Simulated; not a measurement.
## Run report: Li14Cr2N8O, field-gradient calculation (part 1 of 2)

The run: field-gradient calculation of Li14Cr2N8O (P-3, 25 atoms in the cell). Method and program: DFT, r2SCAN, plane-wave PAW, default files, scalar-relativistic, no spin polarisation.

It belongs to a series of runs on one base structure; here: functional r2SCAN at the relaxed positions. Figures and captions count atoms from 1; the log counts them from 0 in places.

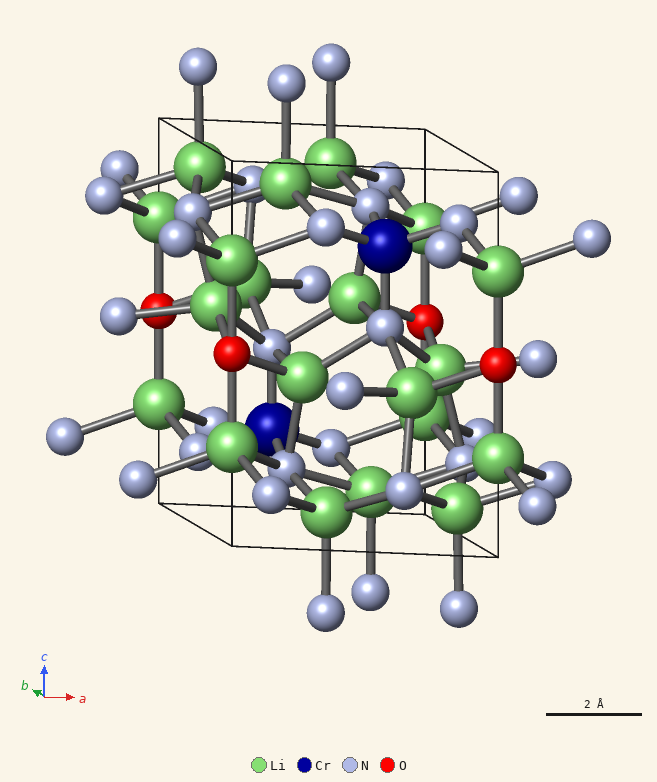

**Figure 1.** The input geometry (ball-and-stick view of the cell of the calculation, seen slightly off an axis; bonded neighbours outside the cell are drawn too).

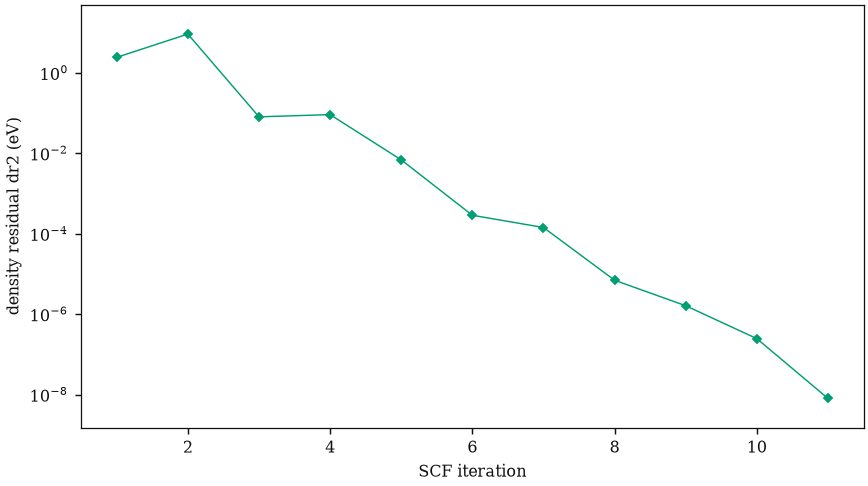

**Figure 2.** Convergence of the self-consistent field: density residual dr2 against the SCF iteration. The residual comes down, with one marked jump up, by a factor of about 4, at step 2.

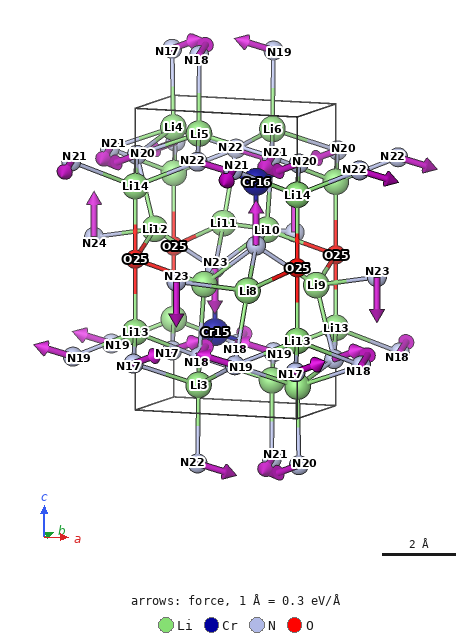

**Figure 3.** Forces on the atoms as pink arrows (ball-and-stick view of the cell of the calculation, seen at an oblique angle; bonded neighbours outside the cell are drawn too; atoms are numbered from 1 in the order of the input); the smallest are left out. The largest act on N23, N24 (0.38 eV/Å); N17, N18, N19, N20, N21, N22 (0.36 eV/Å). The geometry is not a stationary point of this energy.

The input that produced these results follows, with the program's output.

## The input
```yaml
crystal:
  lattice:
    - [5.833576, 0.0, 0.0]
    - [-2.916788, 5.0520250109, 0.0]
    - [0.0, 0.0, 8.283003]
  atoms:
    - { symbol: Li, position: [0.9300561219, 0.3045817179, 0.0911453713] }
    - { symbol: Li, position: [0.6954182821, 0.625474404, 0.0911453713] }
    - { symbol: Li, position: [0.374525596, 0.0699438781, 0.0911453713] }
    - { symbol: Li, position: [0.0699438781, 0.6954182821, 0.9088546287] }
    - { symbol: Li, position: [0.3045817179, 0.374525596, 0.9088546287] }
    - { symbol: Li, position: [0.625474404, 0.9300561219, 0.9088546287] }
    - { symbol: Li, position: [0.3516169303, 0.3151938904, 0.4135037387] }
    - { symbol: Li, position: [0.6848061096, 0.0364230399, 0.4135037387] }
    - { symbol: Li, position: [0.9635769601, 0.6483830697, 0.4135037387] }
    - { symbol: Li, position: [0.6483830697, 0.6848061096, 0.5864962613] }
    - { symbol: Li, position: [0.3151938904, 0.9635769601, 0.5864962613] }
    - { symbol: Li, position: [0.0364230399, 0.3516169303, 0.5864962613] }
    - { symbol: Li, position: [0.0, 0.0, 0.2579170207] }
    - { symbol: Li, position: [0.0, 0.0, 0.7420829793] }
    - { symbol: Cr, position: [0.3333333333, 0.6666666667, 0.2389281972] }
    - { symbol: Cr, position: [0.6666666667, 0.3333333333, 0.7610718028] }
    - { symbol: "N", position: [0.0629103106, 0.6932129182, 0.1691199578] }
    - { symbol: "N", position: [0.3067870818, 0.3696973923, 0.1691199578] }
    - { symbol: "N", position: [0.6303026077, 0.9370896894, 0.1691199578] }
    - { symbol: "N", position: [0.9370896894, 0.3067870818, 0.8308800422] }
    - { symbol: "N", position: [0.6932129182, 0.6303026077, 0.8308800422] }
    - { symbol: "N", position: [0.3696973923, 0.0629103106, 0.8308800422] }
    - { symbol: "N", position: [0.3333333333, 0.6666666667, 0.4501042128] }
    - { symbol: "N", position: [0.6666666667, 0.3333333333, 0.5498957872] }
    - { symbol: O, position: [0.0, 0.0, 0.5] }
kpoints:
  mp_grid: { grid: [5, 5, 3] }
scf:
  occupations: { method: fermi_dirac, width: 0.02 }
hamiltonian:
  xc: r2scan
  pseudopotentials: { kind: paw }
output:
  forces: true
  stress: true
  populations: true
  efg:
    quadrupole_moments_barn: { Li: -0.0401, Cr: -0.15, "N": 0.02044, O: -0.02558 }
    contact_densities: true
```

Command:
```bash
dft run input.yaml --threads 1 --pin off --max-ram 2560MiB --backend cpu --events-out ev --progress --plain --runs-dir out
```

## Log
```
Engine: dft, x86_64-unknown-linux-gnu
Pseudopotentials: kind: paw
Pseudopotential: Li, paw, valence charge 3, recommended cutoff 500 eV (meta_gga), Li.paw
Pseudopotential: Cr, paw, valence charge 14, recommended cutoff 500 eV (meta_gga), Cr.paw
Pseudopotential: N, paw, valence charge 5, recommended cutoff 500 eV (meta_gga), N.paw
Pseudopotential: O, paw, valence charge 6, recommended cutoff 500 eV (meta_gga), O.paw
Functional definition: r2SCAN
  parameter k0 = 0.174
  parameter k1 = 0.065
  parameter a1 = 4.9479
  exchange = r2scan_x(k0 = k0, k1 = k1, a1 = a1)
  correlation = r2scan_c
Crystal: 25 atoms, lattice volume = 244.111 Å³
Basis set: ecut = 500 eV, 6211 PW (Γ), exchange–correlation on 180×180×256 points (64 copies of the dense FFT grid, shifted against one another)
Bands: 83, of which v1, the nominal top of the filled ones, is band 58 counted from 1 (57 counted from 0)
Symmetry: 6 space group operations
Space group: P-3 (ITA 147), of the structure as read, at distance tolerance 6.2e-5 Å
k-points: 14 of 75
Non-local potential: Li, projectors of the file, l = 0: 3, l = 1: 2, l = 2: 1
Non-local potential: Cr, projectors of the file, l = 0: 3, l = 1: 2, l = 2: 3, l = 3: 1
Non-local potential: N, projectors of the file, l = 0: 2, l = 1: 2, l = 2: 1
Non-local potential: O, projectors of the file, l = 0: 2, l = 1: 2, l = 2: 1
PAW form: soft (Blöchl's): semilocal exchange-correlation on the pseudo side does not see the compensation charge
PAW frozen core: Cr, regenerated for the run's functional (the file was generated under x = pbe(κ = 0.804, μ = 0.2195149727645171), c = pbe(β = 0.06672455060314922))
PAW frozen core: N, regenerated for the run's functional (the file was generated under x = pbe(κ = 0.804, μ = 0.2195149727645171), c = pbe(β = 0.06672455060314922))
PAW frozen core: O, regenerated for the run's functional (the file was generated under x = pbe(κ = 0.804, μ = 0.2195149727645171), c = pbe(β = 0.06672455060314922))
PAW one-centre angular grid: Li, 302 points (default); XC on 327 of its mesh's 2665 points in the sphere
PAW one-centre angular grid: Cr, 590 points (default); XC on 160 Gauss nodes
PAW one-centre angular grid: N, 302 points (default); XC on 160 Gauss nodes
PAW one-centre angular grid: O, 302 points (default); XC on 160 Gauss nodes
Initial density: superposition of atomic densities (neutral atoms: chi_scale 0, normalization atom), corrected by the library's trained network
Initial wavefunctions: pseudopotential atomic-orbital guess
Functional: x = r2scan, c = r2scan; τ floored in thin density (d = 2e-4 eV/Å³)
SCF iter   1: F=—  HF=-13305.223240 eV  |F-HF|=—  |Δ(HF+E_count)|=         —  Δρ=2.78e-2  dr2=2.42e0  dr2_τ=9.09e-1  ethr=1.77e-3  ⟨swp⟩=5.9  Hψ=4625  notcnv=0  defer=81
preconditioner: auto → Resta (q_TF=auto, 2.410 Å⁻¹)  ε∞=4.0  [insulator: Δε(μ)=2.846 eV  Ē_g=11.614 eV  σ=0.020 eV  W_gap=1.00  n_scr=54 (ndim 8)  ℏωp=20.2 eV  f_vac=0.004  D(μ)=0.00/eV (n_scr^D=0)  ε∞_Penn≈4.0]
SCF iter   2: F=—  HF=-13306.390900 eV  |F-HF|=—  |Δ(HF+E_count)|=    1.17e0  Δρ=5.63e-2  dr2=9.16e0  dr2_τ=3.53e-1  ethr=1.77e-3  ⟨swp⟩=3.0  Hψ=2240  notcnv=0  defer=294  recentre
SCF iter   3: F=—  HF=-13305.554781 eV  |F-HF|=—  |Δ(HF+E_count)|=   8.36e-1  Δρ=6.02e-3  dr2=8.01e-2  dr2_τ=1.97e-3  ethr=1.77e-3  ⟨swp⟩=2.6  Hψ=1488  notcnv=0  defer=294
SCF iter   4: F=—  HF=-13305.554108 eV  |F-HF|=—  |Δ(HF+E_count)|=   6.72e-4  Δρ=5.69e-3  dr2=9.11e-2  dr2_τ=4.72e-3  ethr=6.90e-5  ⟨swp⟩=2.3  Hψ=1814  notcnv=0  defer=294
SCF iter   5: F=—  HF=-13305.545926 eV  |F-HF|=—  |Δ(HF+E_count)|=   8.18e-3  Δρ=1.58e-3  dr2=6.82e-3  dr2_τ=1.97e-4  ethr=6.90e-5  ⟨swp⟩=2.0  Hψ=1302  notcnv=0  defer=294
SCF iter   6: F=—  HF=-13305.545376 eV  |F-HF|=—  |Δ(HF+E_count)|=   5.51e-4  Δρ=3.13e-4  dr2=2.86e-4  dr2_τ=3.14e-5  ethr=5.88e-6  ⟨swp⟩=2.0  Hψ=1302  notcnv=0  defer=294
SCF iter   7: F=—  HF=-13305.545368 eV  |F-HF|=—  |Δ(HF+E_count)|=   7.94e-6  Δρ=2.09e-4  dr2=1.42e-4  dr2_τ=4.62e-6  ethr=2.46e-7  ⟨swp⟩=2.0  Hψ=1315  notcnv=0  defer=294
SCF iter   8: F=—  HF=-13305.545364 eV  |F-HF|=—  |Δ(HF+E_count)|=   4.44e-6  Δρ=5.25e-5  dr2=6.94e-6  dr2_τ=6.01e-7  ethr=1.22e-7  ⟨swp⟩=2.0  Hψ=1145  notcnv=0  defer=294
SCF iter   9: F=—  HF=-13305.545352 eV  |F-HF|=—  |Δ(HF+E_count)|=   1.11e-5  Δρ=2.44e-5  dr2=1.61e-6  dr2_τ=1.05e-7  ethr=5.98e-9  ⟨swp⟩=2.0  Hψ=1315  notcnv=0  defer=294
SCF iter  10: F=—  HF=-13305.545352 eV  |F-HF|=—  |Δ(HF+E_count)|=   2.82e-8  Δρ=9.48e-6  dr2=2.45e-7  dr2_τ=5.47e-9  ethr=1.39e-9  ⟨swp⟩=2.0  Hψ=1205  notcnv=0  defer=294
SCF iter  11: F=-13305.545352 eV  HF=-13305.545352 eV  |F-HF|=3.98e-9  |Δ(HF+E_count)|=   9.24e-9  Δρ=1.68e-6  dr2=7.99e-9  dr2_τ=2.90e-10  ethr=8.62e-11  ⟨swp⟩=13.0  Hψ=6056  notcnv=0
SCF 1 converged in 11 iterations: F = -13305.545352 eV  dr2 = 7.99e-9
  greatest PAW one-centre occupation: 1.000 electrons in one spin orbital (limit 2), on the Cr atom at site 15 (counted from 0), in its partial waves of l = 0
SCF converged after 11 iterations
Free energy (F): -13305.545352 eV
Harris-Foulkes:  -13305.545352 eV  (|F-HF|=3.98e-9)
Internal energy: -13305.545352 eV  (E = F + TS)
E sigma→0 (E₀):  -13305.545352 eV
Fermi energy:    5.425864 eV
--- Per-component energies (eV) ---
  E_band       = -1962.631151
  E_kinetic    = 2219.038605
  E_local      = -8790.884855  (includes V_loc(G=0)·N_el)
  E_nonlocal   = 94.739349
  E_hartree    = 3366.402465
  E_xc         = -980.106630
  E_vxc        = -1406.081455  (∫ρ·V_xc dr)
  E_paw        = -3893.264459  (= ΣΔE_a)
  E_vpaw       = -899.313710  (= ΣTr[D̂ρ^β])
  E_aug_tail   = 0.000029  (compensation charges beyond the density's cutoff)
  E_vtau       = 87.061980  (kinetic-family band-sum trace: ∫τ·v_τ [+ j·A + Jᵃ·Aᵃ] dr)
  E_ewald      = -5320.656744
  E_core_change = -0.813112  (= ΣΔE_core)
  E_smearing   = -0.000000  (= −TS)
  E_closure    = -0.000000  (closes the sum)
  Σ components = -13305.545352   (vs F -13305.545352, Δ=0.00e0)
```

Cost: the run behind this (25 atoms in its input) took 60 s of wall time on one thread of Intel Xeon Platinum 8488C (Sapphire Rapids). The host was shared, and the program was a development build.
